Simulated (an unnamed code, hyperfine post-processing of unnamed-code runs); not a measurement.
## Fermi-contact shifts in LiMnF4

How far does Mn shift the 7Li and 19F resonances of LiMnF4 at 320 K?

Main program and level: unnamed code; DFT, PBEsol+U, plane-wave PAW, default files (PAW set soft_2), collinear spin, scalar-relativistic.

**1. The structure**

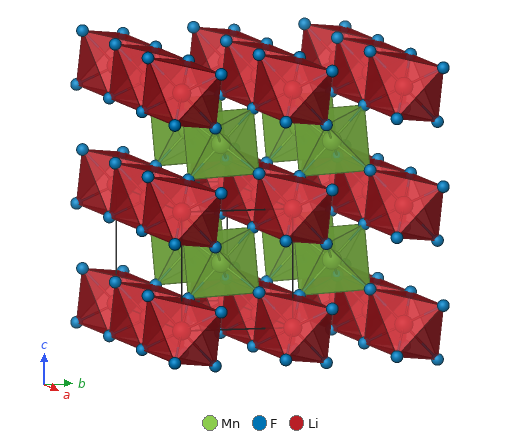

The cell as given, slightly off an axis (manganese green, fluorine blue, lithium red). 1×2×2 cells are drawn. Some periodic images of atoms are drawn too.

The cell is a computed entry of the Materials Project; it need not be the form that is stable at ambient conditions. The run's cell holds 12 atoms, a multiple of the primitive cell, so that one ion can be reversed against another. The atoms were relaxed beforehand at this level of theory at fixed cell, with all moments parallel.

**2. The ferromagnetic state**

With all Mn moments parallel, the spin density at each nucleus is that of the fully magnetised paramagnet. A Hubbard U holds the open shell closer to the ion than the plain functional does, which changes how much spin reaches the ligands.

input.yaml reads:

```yaml
crystal:
  lattice:
    - [0.0, 0.0, 6.21361858]
    - [3.11572678, -3.25370924, 0.0]
    - [3.11572678, 3.25370924, 0.0]
  atoms:
    - { symbol: Mn, position: [0.25, 0.5, 0.5], spin: 4.0 }
    - { symbol: Mn, position: [0.75, 0.5, 0.5], spin: 4.0 }
    - { symbol: F, position: [0.25, 0.79111311, 0.79111311] }
    - { symbol: F, position: [0.75, 0.79111311, 0.79111311] }
    - { symbol: F, position: [0.25, 0.20888689, 0.20888689] }
    - { symbol: F, position: [0.75, 0.20888689, 0.20888689] }
    - { symbol: F, position: [0.0, 0.30359566, 0.69640434] }
    - { symbol: F, position: [0.5, 0.30359566, 0.69640434] }
    - { symbol: F, position: [0.0, 0.69640434, 0.30359566] }
    - { symbol: F, position: [0.5, 0.69640434, 0.30359566] }
    - { symbol: Li, position: [0.0, 0.0, 0.0] }
    - { symbol: Li, position: [0.5, 0.0, 0.0] }
magnetization:
  spin_polarized: true
kpoints:
  mp_grid: { grid: [4, 5, 5] }
scf:
  lower_state_search: "off"
  occupations: { method: fermi_dirac, width: 0.02 }
hamiltonian:
  xc: pbesol
  hubbard: [{ species: Mn, l: d, u_eff: 3.9 }]
output:
  efg:
    contact_densities: true
    quadrupole_moments_barn: { Mn: 0.33, Li: -0.0401 }
  forces: false
  write_density: true
  write_potential: true
  elf: true
  volumetric_format: npy
```

Command:

```bash
> dft run input.yaml --threads 4 --pin off --max-ram 8192MiB --backend cpu --events-out ev --progress --plain --runs-dir out
```

Numbers of over 12 decimals in the logs are rounded to 6 here.

Log:

```text
[a pick of lines, long numbers rounded; other set-up, energy and force rows are left out]
Functional definition: PBEsol
Crystal: 12 atoms, lattice volume = 125.983 Å³
Basis set: ecut = 420 eV, 2493 PW (Γ)
Symmetry: 16 space group operations
Magnetic group: BNS 65.481 (UNI 579), of the structure as read, at distance tolerance 5.0e-5 Å
k-points: 27 of 100
Functional: x = pbesol(κ = 0.804, μ = 0.123457), c = pbesol(β = 0.046)
SCF iter   1: F=—  HF=-14594.857602 eV  |F-HF|=—  |Δ(HF+E_count)|=         —  Δρ=4.62e-1 (↑2.00e-1 ↓4.62e-1)  dr2=5.68e2  dr2_m=2.24e1  M=3.441 μB ∫|m|=3.442 μB  β_m=0.30  ethr=3.10e-3  ⟨swp⟩=6.0  Hψ=12799  notcnv=0  defer=16
preconditioner: auto → Kerker (q_TF=auto, 2.589 Å⁻¹)  [metal: Δε(μ)=0.001 eV  Ē_g=15.476 eV  σ=0.020 eV  W_gap=0.01  n_scr=36 (ndim 8)  ℏωp=28.1 eV  f_vac=0.000  D(μ)=30.81/eV (n_scr^D=620)]
SCF iter   2: F=—  HF=-14555.404130 eV  |F-HF|=—  |Δ(HF+E_count)|=    3.95e1  Δρ=9.74e-2 (↑9.38e-2 ↓9.74e-2)  dr2=2.20e1  dr2_m=9.37e-1  M=8.000 μB ∫|m|=8.253 μB  β_m=0.30  ethr=3.10e-3  ⟨swp⟩=4.3  Hψ=10481  notcnv=0  defer=315
preconditioner: auto → Resta (q_TF=auto, 2.589 Å⁻¹)  ε∞=3.6  [insulator: Δε(μ)=0.099 eV  Ē_g=17.526 eV  σ=0.020 eV  W_gap=0.74  n_scr=36 (ndim 8)  ℏωp=28.1 eV  f_vac=0.000  D(μ)=0.45/eV (n_scr^D=0)  ε∞_Penn≈3.6]
SCF iter   3: F=—  HF=-14551.883945 eV  |F-HF|=—  |Δ(HF+E_count)|=    3.52e0  Δρ=5.86e-2 (↑4.76e-2 ↓5.86e-2)  dr2=6.02e0  dr2_m=5.88e-1  M=8.000 μB ∫|m|=8.309 μB  β_m=0.30  ethr=3.10e-3  ⟨swp⟩=3.4  Hψ=7168  notcnv=0  defer=375
SCF iter   4: F=—  HF=-14551.475380 eV  |F-HF|=—  |Δ(HF+E_count)|=   4.09e-1  Δρ=3.03e-2 (↑2.39e-2 ↓3.03e-2)  dr2=8.55e-1  dr2_m=4.08e-1  M=8.000 μB ∫|m|=8.363 μB  β_m=0.41  ethr=3.10e-3  ⟨swp⟩=3.0  Hψ=6967  notcnv=0  defer=424
SCF iter   5: F=—  HF=-14552.289199 eV  |F-HF|=—  |Δ(HF+E_count)|=   8.14e-1  Δρ=1.47e-2 (↑1.11e-2 ↓1.47e-2)  dr2=2.17e-1  dr2_m=1.02e-1  M=8.000 μB ∫|m|=8.345 μB  β_m=0.60  ethr=9.29e-4  ⟨swp⟩=3.0  Hψ=6993  notcnv=0  defer=430
SCF iter   6: F=—  HF=-14552.671407 eV  |F-HF|=—  |Δ(HF+E_count)|=   3.82e-1  Δρ=3.43e-3 (↑3.43e-3 ↓1.94e-3)  dr2=2.71e-2  dr2_m=2.06e-3  M=8.000 μB ∫|m|=8.304 μB  β_m=0.75  ethr=2.36e-4  ⟨swp⟩=3.0  Hψ=6204  notcnv=0  defer=430
SCF iter   7: F=—  HF=-14552.670679 eV  |F-HF|=—  |Δ(HF+E_count)|=   7.27e-4  Δρ=1.09e-3 (↑1.09e-3 ↓9.46e-4)  dr2=3.14e-3  dr2_m=1.60e-4  M=8.000 μB ∫|m|=8.293 μB  β_m=0.70  ethr=2.95e-5  ⟨swp⟩=2.8  Hψ=5208  notcnv=0  defer=433
SCF iter   8: F=—  HF=-14552.670800 eV  |F-HF|=—  |Δ(HF+E_count)|=   1.21e-4  Δρ=5.17e-4 (↑3.10e-4 ↓5.17e-4)  dr2=5.92e-4  dr2_m=7.58e-5  M=8.000 μB ∫|m|=8.289 μB  β_m=0.85  ethr=3.41e-6  ⟨swp⟩=2.0  Hψ=5410  notcnv=0  defer=438
SCF iter   9: F=—  HF=-14552.671272 eV  |F-HF|=—  |Δ(HF+E_count)|=   4.71e-4  Δρ=3.28e-4 (↑3.23e-4 ↓3.28e-4)  dr2=2.72e-4  dr2_m=1.21e-5  M=8.000 μB ∫|m|=8.286 μB  β_m=0.72  ethr=6.43e-7  ⟨swp⟩=2.1  Hψ=5248  notcnv=0  defer=438
SCF iter  10: F=—  HF=-14552.671246 eV  |F-HF|=—  |Δ(HF+E_count)|=   2.60e-5  Δρ=1.00e-4 (↑1.00e-4 ↓4.84e-5)  dr2=1.82e-5  dr2_m=1.26e-6  M=8.000 μB ∫|m|=8.285 μB  β_m=0.86  ethr=2.96e-7  ⟨swp⟩=2.0  Hψ=4714  notcnv=0  defer=438
SCF iter  11: F=—  HF=-14552.671242 eV  |F-HF|=—  |Δ(HF+E_count)|=   3.88e-6  Δρ=2.94e-5 (↑2.94e-5 ↓1.59e-5)  dr2=1.88e-6  dr2_m=9.26e-8  M=8.000 μB ∫|m|=8.285 μB  β_m=0.93  ethr=1.97e-8  ⟨swp⟩=2.1  Hψ=4570  notcnv=0  defer=438
SCF iter  12: F=-14552.671242 eV  HF=-14552.671242 eV  |F-HF|=2.05e-8  |Δ(HF+E_count)|=   1.70e-7  Δρ=2.58e-6 (↑2.58e-6 ↓1.93e-6)  dr2=2.27e-8  dr2_m=1.72e-9  M=8.000 μB ∫|m|=8.285 μB  ethr=1.09e-10  ⟨swp⟩=9.8  Hψ=15046  notcnv=0
SCF 1 converged in 12 iterations: F = -14552.671242 eV  dr2 = 2.27e-8
SCF converged after 12 iterations
Magnetization: 8.0000 μB (50.0000 up, 42.0000 down)
Absolute magnetization: 8.3001 μB (∫|ρ↑−ρ↓|, with the PAW one-centre terms)
Per-site moments (μB) at R_I (Å): [(3.233543, 0.748299), (3.233543, 0.748299), (-0.00330659, 0.748299), (-0.00330659, 0.748299), (-0.00330659, 0.748299), (-0.00330659, 0.748299), (0.050072, 0.814945), (0.050072, 0.814945), (0.050072, 0.814945), (0.050072, 0.814945), (0.00126576, 0.814945), (0.00126576, 0.814945)]
Free energy (F): -14552.671242 eV
Fermi energy:    4.815265 eV
--- PAW observables at the nuclei: V_zz in 10²¹ V/m², potentials from the cell's mean, atoms counted from 1 ---
  atom   1  Mn V_zz =    +4.935439   η = 0.0489   by run symmetry: allowed   C_q = +39.3817 MHz
            electrostatic potential = -3022.431384 V   contact ρ = 87586.622196 e/Å³   contact ρ_s (e/Å³): all electrons -3.771490, valence +4.798928
  atom   2  Mn V_zz =    +4.935439   η = 0.0489   by run symmetry: allowed   C_q = +39.3817 MHz
            electrostatic potential = -3022.431384 V   contact ρ = 87586.622196 e/Å³   contact ρ_s (e/Å³): all electrons -3.771490, valence +4.798928
  atom   3  F  V_zz =   +11.942694   η = 0.2386   by run symmetry: allowed
            electrostatic potential = -735.695647 V   contact ρ = 3109.242464 e/Å³   contact ρ_s (e/Å³): all electrons -0.003924, valence -0.008910
  atom   4  F  V_zz =   +11.942694   η = 0.2386   by run symmetry: allowed
            electrostatic potential = -735.695647 V   contact ρ = 3109.242464 e/Å³   contact ρ_s (e/Å³): all electrons -0.003924, valence -0.008910
  atom   5  F  V_zz =   +11.942694   η = 0.2386   by run symmetry: allowed
            electrostatic potential = -735.695647 V   contact ρ = 3109.242464 e/Å³   contact ρ_s (e/Å³): all electrons -0.003924, valence -0.008910
  atom   6  F  V_zz =   +11.942694   η = 0.2386   by run symmetry: allowed
            electrostatic potential = -735.695647 V   contact ρ = 3109.242464 e/Å³   contact ρ_s (e/Å³): all electrons -0.003924, valence -0.008910
  atom   7  F  V_zz =    -8.337471   η = 0.3478   by run symmetry: allowed
            electrostatic potential = -735.681340 V   contact ρ = 3109.394964 e/Å³   contact ρ_s (e/Å³): all electrons +0.683432, valence +0.817644
  atom   8  F  V_zz =    -8.337471   η = 0.3478   by run symmetry: allowed
            electrostatic potential = -735.681340 V   contact ρ = 3109.394964 e/Å³   contact ρ_s (e/Å³): all electrons +0.683432, valence +0.817644
  atom   9  F  V_zz =    -8.337471   η = 0.3478   by run symmetry: allowed
            electrostatic potential = -735.681340 V   contact ρ = 3109.394964 e/Å³   contact ρ_s (e/Å³): all electrons +0.683432, valence +0.817644
  atom  10  F  V_zz =    -8.337471   η = 0.3478   by run symmetry: allowed
            electrostatic potential = -735.681340 V   contact ρ = 3109.394964 e/Å³   contact ρ_s (e/Å³): all electrons +0.683432, valence +0.817644
  atom  11  Li V_zz =    -0.044315   η = 0.3424   by run symmetry: allowed   C_q = +0.0430 MHz
            electrostatic potential = -168.092847 V   contact ρ = 92.904952 e/Å³   contact ρ_s (e/Å³): all electrons +0.008432, valence +0.008443
  atom  12  Li V_zz =    -0.044315   η = 0.3424   by run symmetry: allowed   C_q = +0.0430 MHz
            electrostatic potential = -168.092847 V   contact ρ = 92.904952 e/Å³   contact ρ_s (e/Å³): all electrons +0.008432, valence +0.008443
--- Band table (eV; the first three rows and the last of 54) ---
  k-point 0 ↑: bands = ["-77.1042", "-77.1016", "-46.1919", "-46.1891", "-45.8459", "-45.8029", "-45.7526", "-45.7455", "-37.6779", "-37.6683", "-18.3960", "-17.8395", "-17.7614", "-17.6854", "-17.5258", "-17.4884", "-17.4575", "-17.3565", "-2.3444", "-2.0272", "-1.9893", "-1.9585", "-1.9123", "-1.4008", "-1.2181", "-1.1724", "-0.8202", "-0.8189", "-0.2159", "0.0023", "0.2085", "0.2576", "0.3854", "0.4602", "0.8394", [...]
  k-point 1 ↑: bands = ["-77.1042", "-77.1016", "-46.1919", "-46.1891", "-45.8459", "-45.8029", "-45.7526", "-45.7456", "-37.6778", "-37.6684", "-18.3387", "-17.7955", "-17.7556", "-17.6907", "-17.5999", "-17.4937", "-17.4449", "-17.4034", "-2.2744", "-2.0713", "-2.0382", "-1.8370", "-1.7480", "-1.3856", "-1.3071", "-1.0887", "-0.8460", "-0.8262", "-0.3329", "-0.0319", "0.0645", "0.3152", "0.5240", "0.6160", "0.6322" [...]
  k-point 2 ↑: bands = ["-77.1042", "-77.1016", "-46.1920", "-46.1892", "-45.8459", "-45.8029", "-45.7527", "-45.7456", "-37.6778", "-37.6685", "-18.2152", "-17.7435", "-17.7318", "-17.7023", "-17.6819", "-17.5329", "-17.5218", "-17.4125", "-2.2578", "-2.1911", "-2.0569", "-1.5951", "-1.5401", "-1.1241", "-1.1209", "-0.8890", "-0.8762", "-0.7774", "-0.5749", "-0.4158", "-0.3847", "0.1876", "0.4783", "0.5983", "0.8390 [...]
  k-point 26 ↓: bands = ["-72.8415", "-72.8415", "-42.5606", "-42.5606", "-41.4554", "-41.4554", "-41.2308", "-41.2308", "-37.6703", "-37.6703", "-17.8729", "-17.8729", "-17.6218", "-17.6218", "-17.4570", "-17.4570", "-17.4391", "-17.4391", "-1.4609", "-1.4609", "-0.7742", "-0.7742", "-0.4235", "-0.4235", "-0.2510", "-0.2510", "0.2282", "0.2282", "0.8475", "0.8475", "0.9332", "0.9332", "1.2178", "1.2178", "1.3832", "1.3832", "1.6384", "1.6384", "1.9313", "1.9313", "2.0525", "2.0525", "8.0447", "8.0447", "8.1737", "8.1737", "8.3592", "8.3592", "8.4423", "8.4423", "9.1670", "9.1670", "14.2785", "14.2785", "15.1691", "15.1691", "16.1528", "16.1528", "17.0829", "17.0829", "18.9605", "18.9605"]
Occupation matrices written to <dir>
```

The job ended after 14 s (4 threads of Arm Neoverse V1, shared host; peak memory 0.78 GiB; 52 s of CPU time).

The cell holds 8.00 μB on 2 Mn, so S = 2.00. The contact field is B = (2μ₀/3) μB ρ_s, 7.769 T for 1 e/Å³, and A_iso = γB/(2πS) sums over all ions. The valence part leaves out the polarisation of the shells that the files keep in the core (H has none; for Li and Na most or all inner electrons count as valence):

| site | atom | atoms in cell | links to Mn | field (T) | valence part (T) | A_iso (MHz) |
| --- | --- | --- | --- | --- | --- | --- |
| Li | 11 | 2 | 8 Mn through links of 129° (8) | 0.0655 | 0.0656 | 0.542 |
| F(1) | 3 | 4 | bonded to 1 Mn at 1.81 Å | -0.0305 | -0.0692 | -0.611 |
| F(2) | 7 | 4 | bonded to 2 Mn at 2.01 Å | 5.31 | 6.35 | 106 |

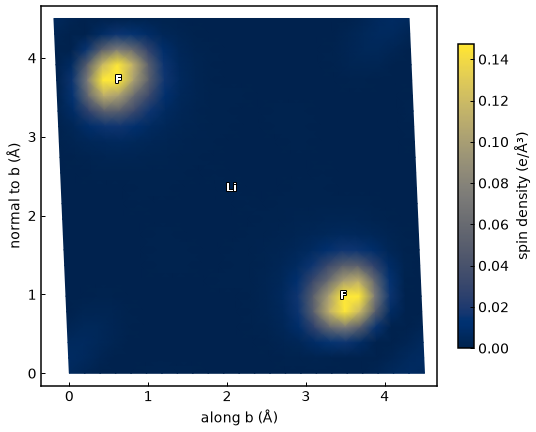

Spin density in the bc plane at fractional x = 0.000, with atoms of F and Li within 0.2 Å of it. The map starts off the cell's origin, so that atoms lie inside it.

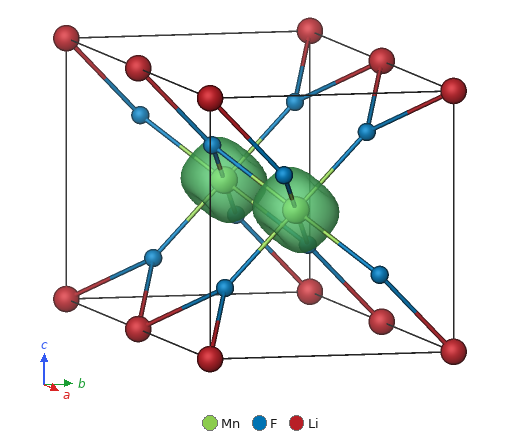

Surface of spin density = 0.61 e/Å³, which holds about 70 % of the integral of its size.

**3. One ion reversed at a time**

Above the ordering point the moments are not free: their couplings set the Weiss constant, which scales every shift. Reversing one ion measures these couplings, and shows at once how much of each shift that ion sends.

Edit input.yaml of step 2 so:

```diff
@@ -6,4 +6,4 @@
   atoms:
-    - { symbol: Mn, position: [0.25, 0.5, 0.5], spin: 4.0 }
-    - { symbol: Mn, position: [0.75, 0.5, 0.5], spin: 4.0 }
+    - { symbol: Mn, position: [0.25, 0.5, 0.5], spin: -3.2 }
+    - { symbol: Mn, position: [0.75, 0.5, 0.5], spin: 3.2 }
     - { symbol: F, position: [0.25, 0.79111311, 0.79111311] }
@@ -33,5 +33 @@
   forces: false
-  write_density: true
-  write_potential: true
-  elf: true
-  volumetric_format: npy
```

Log:

```text
[a pick of lines, long numbers rounded; other set-up, energy and force rows are left out]
[...]
atom   1  Mn V_zz =    +5.111851   η = 0.0474   by run symmetry: allowed   C_q = +40.7893 MHz
[...]
atom   2  Mn V_zz =    +5.111923   η = 0.0474   by run symmetry: allowed   C_q = +40.7899 MHz
[...]
atom   3  F  V_zz =   +11.963885   η = 0.2377   by run symmetry: allowed
[...]
atom   4  F  V_zz =   +11.963913   η = 0.2377   by run symmetry: allowed
[...]
atom   5  F  V_zz =   +11.963885   η = 0.2377   by run symmetry: allowed
[...]
atom   6  F  V_zz =   +11.963913   η = 0.2377   by run symmetry: allowed
[...]
atom   7  F  V_zz =    -8.246088   η = 0.4176   by run symmetry: allowed
[...]
atom   8  F  V_zz =    -8.246088   η = 0.4176   by run symmetry: allowed
[...]
atom   9  F  V_zz =    -8.246088   η = 0.4176   by run symmetry: allowed
[...]
atom  10  F  V_zz =    -8.246088   η = 0.4176   by run symmetry: allowed
[...]
atom  11  Li V_zz =    -0.046811   η = 0.3138   by run symmetry: allowed   C_q = +0.0454 MHz
[...]
atom  12  Li V_zz =    -0.046811   η = 0.3138   by run symmetry: allowed   C_q = +0.0454 MHz
[...]
Occupation matrices written to <dir>
```

Run time: 12 s. Hardware: 4 threads; peak memory 0.76 GiB.

The parallel state has -14552.6712 eV at zero smearing. Each flip reverses one ion with all its periodic images. It gives an energy and, by half the change of the contact field, the share of that set of ions in each shift at 320 K (ppm; atoms of one site can get unlike shares):

```
atom reversed  energy (eV)  change (meV)   Li        F(1)   F(2)
          Mn1  -14552.6362          35.1  138  -456 / 328  11100
```

In mean-field theory Θ = ΔE (S + 1) / (6 S k_B): Θ = 102 K. Couplings between an ion and its own images are missing, but in this cell they lie beyond the nearest magnetic neighbours. Θ = 0 is used for the shifts.

**4. Cost against result**

Spin transfer to the ligands hangs on how far the functional delocalises the open shell, so other levels show how much the fields depend on it.

Contact fields (T) with all moments parallel; times on 4 threads of Arm Neoverse V1, shared host. HSE06 ran on a 3×4×4 mesh, against 4×5×5 for the first row.

```
              level  moment (μB)  time      Li     F(1)  F(2)
PBEsol +U Mn 3.9 eV         8.00  14 s  0.0655  -0.0305  5.31
             PBEsol         8.00  13 s   0.105    0.292  6.15
  PBEsol +U Mn 3 eV         8.00  13 s  0.0729   0.0347  5.49
              HSE06         8.00  71 s  0.0601    0.286  5.80
```

**5. Scaling to the paramagnet**

The shift is δ = B · g μB (S + 1) / (3 k_B (T − Θ)) with g = 2; at 320 K and Θ = 0 K one tesla gives 4198 ppm. The anisotropy is a sum over point dipoles on the Mn ions, scaled alike; on atoms bound to Mn, spin in their own p shell adds an anisotropy that this leaves out.

| site | nucleus | δ_iso (ppm) | with the calculated Θ | reduced anisotropy (ppm) | asymmetry |
| --- | --- | --- | --- | --- | --- |
| Li | 7Li | 275 | 403 | -780 | 0.43 |
| F(1) | 19F | -128 | -188 | 4750 | 0.07 |
| F(2) | 19F | 22300 | 32700 | -3380 | 0.63 |

The reduced anisotropy is δ_zz − δ_iso, with zz the principal value farthest from δ_iso. The Weiss constant adds its own doubt: exchange couplings from semilocal functionals with a U can miss even their sign, and a Θ lower by 100 K would lower every shift by 24 %.

7Li MAS at 7.05 T (116.7 MHz), 62.5 kHz, 320 K; contact and dipolar shift alone, no orbital or quadrupolar part; lines under 1.5 % of the strongest are left out. NMR lines, with heights relative to the strongest:

```
position (ppm)      label  intensity
        -796.4      Li -2        4.2
        -260.7      Li -1         14
         275.0  Li centre        100
         810.8      Li +1         19
        1346.5      Li +2        1.8
```

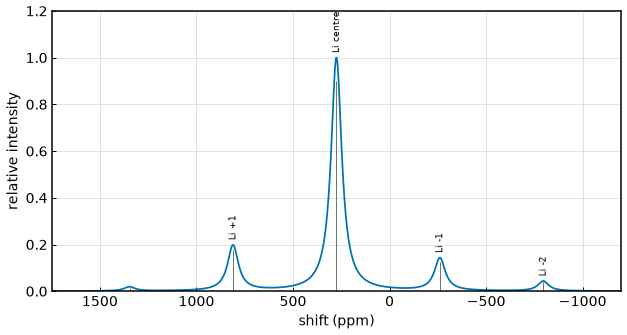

The NMR spectrum, broadened with Lorentzians of width 67 ppm; bars mark the lines.

**6. What came out**

```yaml
spin_of_mn: 2.00
weiss_constant_mean_field_rough_not_used: 102 K
7li_contact_shift_at_320_k_theta_0_k: 275 ppm
19f_contact_shift_at_320_k_theta_0_k: -128, 22300 ppm
```

What this shows: At 320 K the Mn moments shift 7Li on Li by 275 ppm, 19F on F(1) by -128 ppm and 19F on F(2) by 22300 ppm, scaled with a pure Curie law. No measured Weiss constant is at hand, and the one from single flips is too rough to scale with, so the shifts are given for a pure Curie law; each 30 K of Θ would move them by about 9 %. The calculated Θ of 102 K would multiply them by 1.47. Over the levels shown that keep the moment, the field at Li runs from 0.0601 T (HSE06) to 0.105 T (PBEsol); among the sites in the table it changes sign at F(1). On F(1) the levels differ even in sign, so neither size nor sign of that shift is settled. 2 further runs of this session (trial settings, or flips that did not finish) are not shown. All this holds only well above the ordering temperature and the strongest exchange, neither of which is computed. The orbital (chemical) shift and the pseudocontact shift from g anisotropy are not included. For anions bound to the magnetic ion the point-dipole anisotropy lacks the spin in their own p orbitals, and their lines are broad and relax fast. On F(1) total and valence fields differ by over a quarter of the total (by up to 1.3 times the total); that core part hangs on the functional and on the program's treatment of the cores, and where it exceeds the total neither size nor sign of the shift is settled. The dipole sum is for a spherical crystallite; bulk susceptibility, which broadens real lines, and quadrupolar couplings are left out.

[Logs are printed without paths, hosts, clocks, repeated set-up lines and the standing remarks that a program may print on its own settings, such as how far it seeks lower states.]

[Hosts, paths, dates, database ids (printed as entryN), source tags and the programs' standing remarks are cut or masked in the printed files.]
